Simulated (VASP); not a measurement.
# The crystal structure of TlBiTe₂

TlBiTe₂ in the trigonal space group R3̄m, a = 4.467 Å and c = 22.640 Å. This is the relaxed structure, by LDA in VASP.

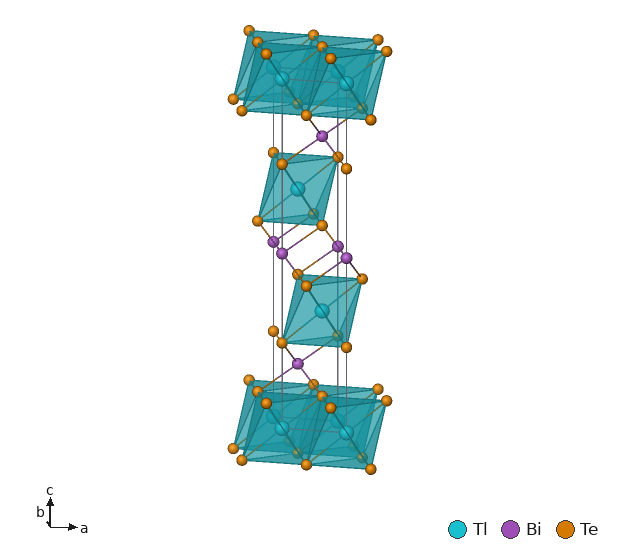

The Tl atoms sit inside the shaded polyhedra. Thin lines mark the conventional cell. Atoms beyond the cell are drawn where they complete the neighbours of those inside.

Each Tl has six Te neighbours, 3.27 Å away, at the corners of an octahedron. Each Bi has six Te neighbours, 3.12 Å away, at the corners of an octahedron. The TlTe₆ octahedra share edges with one another. The BiTe₆ octahedra share edges with one another. Each Te is bound to three Bi and three Tl. The bonds link all atoms into one three-dimensional net.

With 3 formula units in a cell of 391.3 Å³ the density is 8.51 g/cm³.

Measured cost: 2 min on 8 MPI ranks of Intel Xeon Platinum 8259CL at 2.50GHz (Skylake/Cascade Lake), shared host (VASP, cell relaxation, LDA, TlBiTe2, 4 atoms, k-mesh 6×6×6, cutoff 450 eV).
